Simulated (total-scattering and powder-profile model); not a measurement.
# Peak widths in the powder pattern of NaI: size and strain

NaI (space group I4₁/amd, No. 141), with a = 4.429 Å and c = 16.728 Å (computed by DFT). The lines were simulated for Co Kα₁ and Kα₂ radiation with everything equal but the crystallites: large ones, ones of 30 nm and 12 nm, and ones with a microstrain of 0.1 %. The left panel shows the shape that the simulation gives one line, without its neighbours; the right one shows the widths of all lines. All widths are those of the Kα₁ line alone; the Kα₂ line beside it widens the peak that is measured.

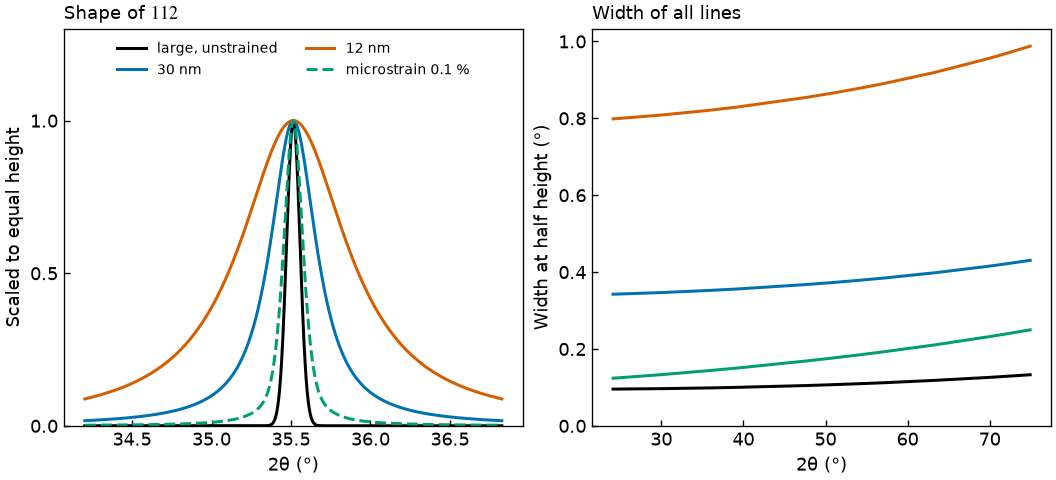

(112) at 35.5° is 0.098° wide for large, unstrained crystallites, which is the instrument's share, and 0.820° for crystallites of 12 nm. Scherrer's formula D = 0.9λ/(β cos θ), with the difference of 0.722° as β, gives 13.4 nm against the 12 nm put in; the two widths don't simply add, since the instrument's part is Gaussian and that of the size Lorentzian. Microstrain, a spread of the lattice constants, broadens lines by 4ε tan θ and so acts most at high angles (0.124° to 0.249° wide over this range at 0.1 %), while the size broadens them by 1/cos θ, nearly evenly at low angles. That difference tells the two apart. This is not the usual form of NaI, which has the space group Fm3̄m.
